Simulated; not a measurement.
# [WS4]2-: single points with varied inputs

How do the results and run time of [WS4]2- respond when the settings are drawn wide?

Method: the settings change from run to run; program: unnamed code, Gaussian basis.

**1. The relaxed structure**

The structure was relaxed beforehand with PBE0-D4/def2-SVPD. W takes a core potential in def2 sets; no spin-orbit term is included.

5 atoms, charge -2, spin multiplicity 1.

Atoms are counted from 1 here; the program's logs count them from 0.

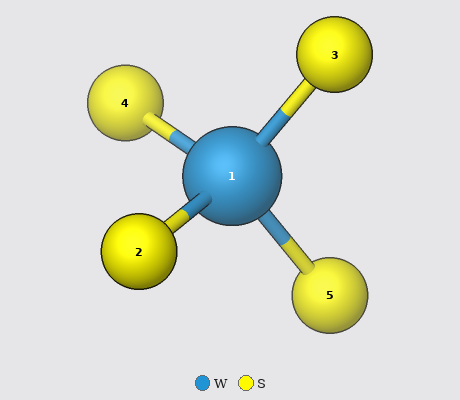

The structure; tungsten blue, sulfur yellow; atoms are numbered from 1 in the order of the file.

**2. wB97X/def2-mTZVPP**

Set apart from the defaults: atoms shaken by 0.03 Å.

The input, in.yaml:

```yaml
crystal:
  periodic: [false, false, false]
  atoms:
    - {symbol: W, position_ang: [-0.022358, 0.013012, 0.017226]}
    - {symbol: S, position_ang: [0.022792, 0.016735, 2.196308]}
    - {symbol: S, position_ang: [2.093525, 0.012340, -0.765083]}
    - {symbol: S, position_ang: [-1.044383, 1.806762, -0.707819]}
    - {symbol: S, position_ang: [-1.060838, -1.793961, -0.728238]}
basis:
  gaussian: {orbitals: def2-mTZVPP}
total_charge: -2
hamiltonian: {xc: {name: wB97X}}
scf: {omitted_lower_state_checks: [starts]}
output: {forces: true}
```

Started as:

```bash
dft run in.yaml --threads 2 --pin off --events-out ev --progress --plain --max-ram 4352MiB
```

The log of the run, cut to the lines that bear on the results:

```text
Functional definition: wB97X
  name "wB97X"
  cite "Chai & Head-Gordon, J. Chem. Phys. 128, 084106 (2008) doi:10.1063/1.2834918"
  cite "Becke, J. Chem. Phys. 107, 8554 (1997) doi:10.1063/1.475007"
[...]
  # The coefficients of nought are those of the uniform gas.
[...]
      + exact_x_lr(omega)
[...]
      + integral(e_c_pw_opposite_spin*poly(b97_u_opposite, 1, cos1, cos2, cos3, cos4))
[...]
1374 factors; integrals over basis functions are off by at most 1.8e-4 eV
351 factors; integrals over basis functions are off by at most 1.2e-5 eV
[...]
mean field -45173.46084999 eV, -1660.0940665657 hartree, gradient 4.4e-5 eV, S^2 0.000000; 0 other end points of the search recorded, 0 dependent functions left out
[...]
reference -45173.46082078 eV, -1660.0940654923 hartree; 40, 40 occupied and 104, 104 virtual orbitals, 1374 factors
Total energy: -45173.46082078 eV, -1660.0940654923 hartree
Atom 0 at    -0.022358     0.013012     0.017226 Å, force     1.112545    -0.417516    -0.933336 eV/Å
Atom 1 at     0.022792     0.016735     2.196308 Å, force    -0.043694    -0.014212     0.872861 eV/Å
Atom 2 at     2.093525     0.012340    -0.765083 Å, force    -0.583613     0.004599     0.235263 eV/Å
Atom 3 at    -1.044383     1.806762    -0.707819 Å, force    -0.361779     0.537728    -0.183554 eV/Å
Atom 4 at    -1.060838    -1.793961    -0.728238 Å, force    -0.123458    -0.110599     0.008765 eV/Å
Dipole moment:    -0.110999     0.041555     0.086277 e Å
Checks for a lower state left out: starts
```

Run time: 10 s. Hardware: 2 threads of Intel Xeon Platinum 8375C at 2.90GHz, shared host; peak memory 0.57 GiB.

Largest force 1.511 eV/Å.

**3. HSE06/def2-TZVP**

The input, in.yaml:

```yaml
crystal:
  periodic: [false, false, false]
  atoms:
    - {symbol: W, position_ang: [0.000053, -0.000011, -0.000024]}
    - {symbol: S, position_ang: [0.010446, -0.017539, 2.218381]}
    - {symbol: S, position_ang: [2.088190, 0.010292, -0.749602]}
    - {symbol: S, position_ang: [-1.053435, 1.815219, -0.719701]}
    - {symbol: S, position_ang: [-1.045255, -1.807962, -0.749043]}
basis:
  gaussian: {orbitals: def2-TZVP}
total_charge: -2
hamiltonian: {xc: {name: HSE06}}
output: {forces: true}
```

The command is unchanged.

The log of the run, cut to the lines that bear on the results:

```text
Functional definition: HSE06
  name "HSE06"
  cite "Heyd, Scuseria & Ernzerhof, J. Chem. Phys. 118, 8207 (2003) doi:10.1063/1.1564060"
  cite "Krukau, Vydrov, Izmaylov & Scuseria, J. Chem. Phys. 125, 224106 (2006) doi:10.1063/1.2404663"
  cite "Heyd & Scuseria, J. Chem. Phys. 120, 7274 (2004) doi:10.1063/1.1668634"
  cite "Ernzerhof & Perdew, J. Chem. Phys. 109, 3313 (1998) doi:10.1063/1.476928"
  cite "Perdew, Burke & Ernzerhof, Phys. Rev. Lett. 77, 3865 (1996) doi:10.1103/PhysRevLett.77.3865"
  parent pbe
[...]
  # The whole range is PBE's own exchange, as in plane waves. The composition of these papers is wPBEh.
[...]
1484 factors; their error is unknown
85 factors; integrals over basis functions are off by at most 2.6e-7 eV
[...]
mean field -45159.36897585 eV, -1659.5761997427 hartree, gradient 4.2e-5 eV, S^2 0.000000; 0 other end points of the search recorded, 0 dependent functions left out
[...]
reference -45159.36901056 eV, -1659.5762010184 hartree; 40, 40 occupied and 148, 148 virtual orbitals, 1484 factors
Total energy: -45159.36901056 eV, -1659.5762010184 hartree
Atom 0 at     0.000053    -0.000011    -0.000024 Å, force    -0.001914     0.001533    -0.002445 eV/Å
Atom 1 at     0.010446    -0.017539     2.218381 Å, force    -0.000056     0.000614    -0.166732 eV/Å
Atom 2 at     2.088190     0.010292    -0.749602 Å, force    -0.158827    -0.000081     0.057414 eV/Å
Atom 3 at    -1.053435     1.815219    -0.719701 Å, force     0.081556    -0.140369     0.054483 eV/Å
Atom 4 at    -1.045255    -1.807962    -0.749043 Å, force     0.079241     0.138303     0.057280 eV/Å
Dipole moment:     0.000146    -0.000149     0.000282 e Å
```

Wall time 7 s (2 threads of Intel Xeon Platinum 8375C at 2.90GHz, shared host); peak memory 0.68 GiB.

Largest force 0.171 eV/Å.

**4. B3LYP5/ANO-RCC-VTZP**

This run has multiplicity 3, the search for lower states set to off.

in.yaml: that of step 3 with these lines changed.

```diff
@@ -9,5 +9,7 @@
 basis:
-  gaussian: {orbitals: def2-TZVP}
+  gaussian: {orbitals: ANO-RCC-VTZP}
 total_charge: -2
-hamiltonian: {xc: {name: HSE06}}
+magnetization: {spin_polarized: true, initial_magnetization: 2}
+hamiltonian: {xc: {name: B3LYP5}}
+scf: {lower_state_search: off}
 output: {forces: true}
```

Same command.

The log of the run, cut to the lines that bear on the results:

```text
Functional definition: B3LYP5
  name "B3LYP5"
  cite "Stephens, Devlin, Chabalowski & Frisch, J. Phys. Chem. 98, 11623 (1994) doi:10.1021/j100096a001"
  cite "Becke, Phys. Rev. A 38, 3098 (1988) doi:10.1103/PhysRevA.38.3098"
  cite "Lee, Yang & Parr, Phys. Rev. B 37, 785 (1988) doi:10.1103/PhysRevB.37.785"
  cite "Vosko, Wilk & Nusair, Can. J. Phys. 58, 1200 (1980) doi:10.1139/p80-159"
[...]
1829 factors; integrals over basis functions are off by at most 5.1e-4 eV
[...]
mean field -482802.58453294 eV, -17742.6677262400 hartree, gradient 2.1e-6 eV, S^2 2.016308; 0 other end points of the search recorded, 0 dependent functions left out
[...]
reference -482802.58477169 eV, -17742.6677350138 hartree; 71, 69 occupied and 169, 171 virtual orbitals, 1829 factors
Total energy: -482802.58477169 eV, -17742.6677350138 hartree
Relativity: scalar
Atom 0 at     0.000053    -0.000011    -0.000024 Å, force     0.003678    -0.000754    -0.001568 eV/Å
Atom 1 at     0.010446    -0.017539     2.218381 Å, force     0.028175     0.034000     1.016087 eV/Å
Atom 2 at     2.088190     0.010292    -0.749602 Å, force     0.961010    -0.036602    -0.320107 eV/Å
Atom 3 at    -1.053435     1.815219    -0.719701 Å, force    -0.521837     0.814963    -0.306387 eV/Å
Atom 4 at    -1.045255    -1.807962    -0.749043 Å, force    -0.471027    -0.811606    -0.388026 eV/Å
Dipole moment:    -0.000461     0.000147     0.000052 e Å
Checks for a lower state left out: stability, starts, cluster_reference, orbital_swaps, neighbouring_geometries, increment
```

Wall time 88 s (2 threads of Intel Xeon Platinum 8375C at 2.90GHz, shared host); peak memory 1.6 GiB.

Largest force 1.017 eV/Å, ⟨S²⟩ 2.016.

**5. CAM-B3LYP/def2-SVP**

This run has D4 dispersion.

in.yaml: that of step 4 with these lines changed.

```diff
@@ -9,7 +9,5 @@
 basis:
-  gaussian: {orbitals: ANO-RCC-VTZP}
+  gaussian: {orbitals: def2-SVP}
 total_charge: -2
-magnetization: {spin_polarized: true, initial_magnetization: 2}
-hamiltonian: {xc: {name: B3LYP5}}
-scf: {lower_state_search: off}
-output: {forces: true}
+hamiltonian: {xc: {name: CAM-B3LYP}, dispersion: d4}
+scf: {omitted_lower_state_checks: [starts]}
```

The command is unchanged.

The log of the run, cut to the lines that bear on the results:

```text
Functional definition: CAM-B3LYP
  name "CAM-B3LYP"
  cite "Yanai, Tew & Handy, Chem. Phys. Lett. 393, 51 (2004) doi:10.1016/j.cplett.2004.06.011"
  cite "Iikura, Tsuneda, Yanai & Hirao, J. Chem. Phys. 115, 3540 (2001) doi:10.1063/1.1383587"
  cite "Becke, Phys. Rev. A 38, 3098 (1988) doi:10.1103/PhysRevA.38.3098"
  cite "Lee, Yang & Parr, Phys. Rev. B 37, 785 (1988) doi:10.1103/PhysRevB.37.785"
  cite "Vosko, Wilk & Nusair, Can. J. Phys. 58, 1200 (1980) doi:10.1139/p80-159"
[...]
  # Exact exchange under (alpha + beta erf(omega r))/r, Becke's under what is left of 1/r.
[...]
949 factors; integrals over basis functions are off by at most 1.2e-3 eV
289 factors; integrals over basis functions are off by at most 2.8e-5 eV
[...]
mean field -45158.75313777 eV, -1659.5535681108 hartree, gradient 2.5e-5 eV, S^2 0.000000; 0 other end points of the search recorded, 0 dependent functions left out
reference -45158.75327717 eV, -1659.5535732335 hartree; 40, 40 occupied and 64, 64 virtual orbitals, 949 factors
Total energy: -45159.08509357 eV, -1659.5657672615 hartree
Checks for a lower state left out: starts
```

It took 2.6 s on 2 threads of Intel Xeon Platinum 8375C at 2.90GHz, shared host.

**6. HSE06/def2-SVPD**

This run has coordinates scaled by 1.12, relativity set to scalar, the search for lower states set to off.

The input, in.yaml:

```yaml
crystal:
  periodic: [false, false, false]
  atoms:
    - {symbol: W, position_ang: [0.000060, -0.000013, -0.000027]}
    - {symbol: S, position_ang: [0.011699, -0.019643, 2.484587]}
    - {symbol: S, position_ang: [2.338773, 0.011527, -0.839555]}
    - {symbol: S, position_ang: [-1.179847, 2.033046, -0.806065]}
    - {symbol: S, position_ang: [-1.170685, -2.024917, -0.838928]}
basis:
  gaussian: {orbitals: def2-SVPD}
total_charge: -2
hamiltonian: {xc: {name: HSE06}, pseudopotentials: {relativity: scalar}}
scf: {lower_state_search: off}
```

Same command.

The log of the run, cut to the lines that bear on the results:

```text
Functional definition: HSE06
  name "HSE06"
  cite "Heyd, Scuseria & Ernzerhof, J. Chem. Phys. 118, 8207 (2003) doi:10.1063/1.1564060"
  cite "Krukau, Vydrov, Izmaylov & Scuseria, J. Chem. Phys. 125, 224106 (2006) doi:10.1063/1.2404663"
  cite "Heyd & Scuseria, J. Chem. Phys. 120, 7274 (2004) doi:10.1063/1.1668634"
  cite "Ernzerhof & Perdew, J. Chem. Phys. 109, 3313 (1998) doi:10.1063/1.476928"
  cite "Perdew, Burke & Ernzerhof, Phys. Rev. Lett. 77, 3865 (1996) doi:10.1103/PhysRevLett.77.3865"
  parent pbe
[...]
  # The whole range is PBE's own exchange, as in plane waves. The composition of these papers is wPBEh.
[...]
1300 factors; integrals over basis functions are off by at most 8.6e-4 eV
126 factors; integrals over basis functions are off by at most 7.5e-7 eV
[...]
mean field -45247.26732906 eV, -1662.8064046436 hartree, gradient 3.0e-6 eV, S^2 0.000000; 0 other end points of the search recorded, 0 dependent functions left out
reference -45247.26736871 eV, -1662.8064061007 hartree; 40, 40 occupied and 103, 103 virtual orbitals, 1300 factors
Total energy: -45247.26736871 eV, -1662.8064061007 hartree
Relativity: scalar
Checks for a lower state left out: stability, starts, cluster_reference, orbital_swaps, neighbouring_geometries, increment
```

Wall time 3.6 s (2 threads of Intel Xeon Platinum 8375C at 2.90GHz, shared host).

**7. PBE/def2-TZVPP**

This run has a point charge of 0.50 e beside it, the search for lower states set to light.

The input, in.yaml:

```yaml
crystal:
  periodic: [false, false, false]
  atoms:
    - {symbol: W, position_ang: [0.000053, -0.000011, -0.000024]}
    - {symbol: S, position_ang: [0.010446, -0.017539, 2.218381]}
    - {symbol: S, position_ang: [2.088190, 0.010292, -0.749602]}
    - {symbol: S, position_ang: [-1.053435, 1.815219, -0.719701]}
    - {symbol: S, position_ang: [-1.045255, -1.807962, -0.749043]}
basis:
  gaussian: {orbitals: def2-TZVPP, point_charges: [{charge: 0.50, position_ang: [6.322, -0.833, -0.688]}]}
total_charge: -2
hamiltonian: {xc: {name: PBE}}
scf: {lower_state_search: light}
```

The command is unchanged.

The log of the run:

```text
Functional definition: PBE
  name "PBE"
  cite "Perdew, Burke & Ernzerhof, Phys. Rev. Lett. 77, 3865 (1996) doi:10.1103/PhysRevLett.77.3865"
  parent pbe
  parameter kappa = 0.804
  parameter beta = 0.06672455060314922
  exchange = pbe_x(kappa = kappa, mu = beta*pi^2/3)
  correlation = pbe_c(beta = beta)
1471 factors; their error is unknown
mean field evaluation 1: about -45149.5979 eV, gradient 6.5e1 eV
mean field evaluation 2: about -44924.0818 eV, gradient 3.2e2 eV
mean field evaluation 4: about -45145.3924 eV, gradient 7.6e1 eV
mean field evaluation 8: about -45161.0762 eV, gradient 4.7e-3 eV
mean field -45161.07157452 eV, -1659.6387690897 hartree, gradient 3.0e-5 eV, S^2 0.000000; 0 other end points of the search recorded, 0 dependent functions left out
reference -45161.07160944 eV, -1659.6387703731 hartree; 40, 40 occupied and 184, 184 virtual orbitals, 1471 factors
Total energy: -45161.07160944 eV, -1659.6387703731 hartree
```

It took 3.7 s on 2 threads of Intel Xeon Platinum 8375C at 2.90GHz, shared host.

(Part 1 of 2 ends here.)
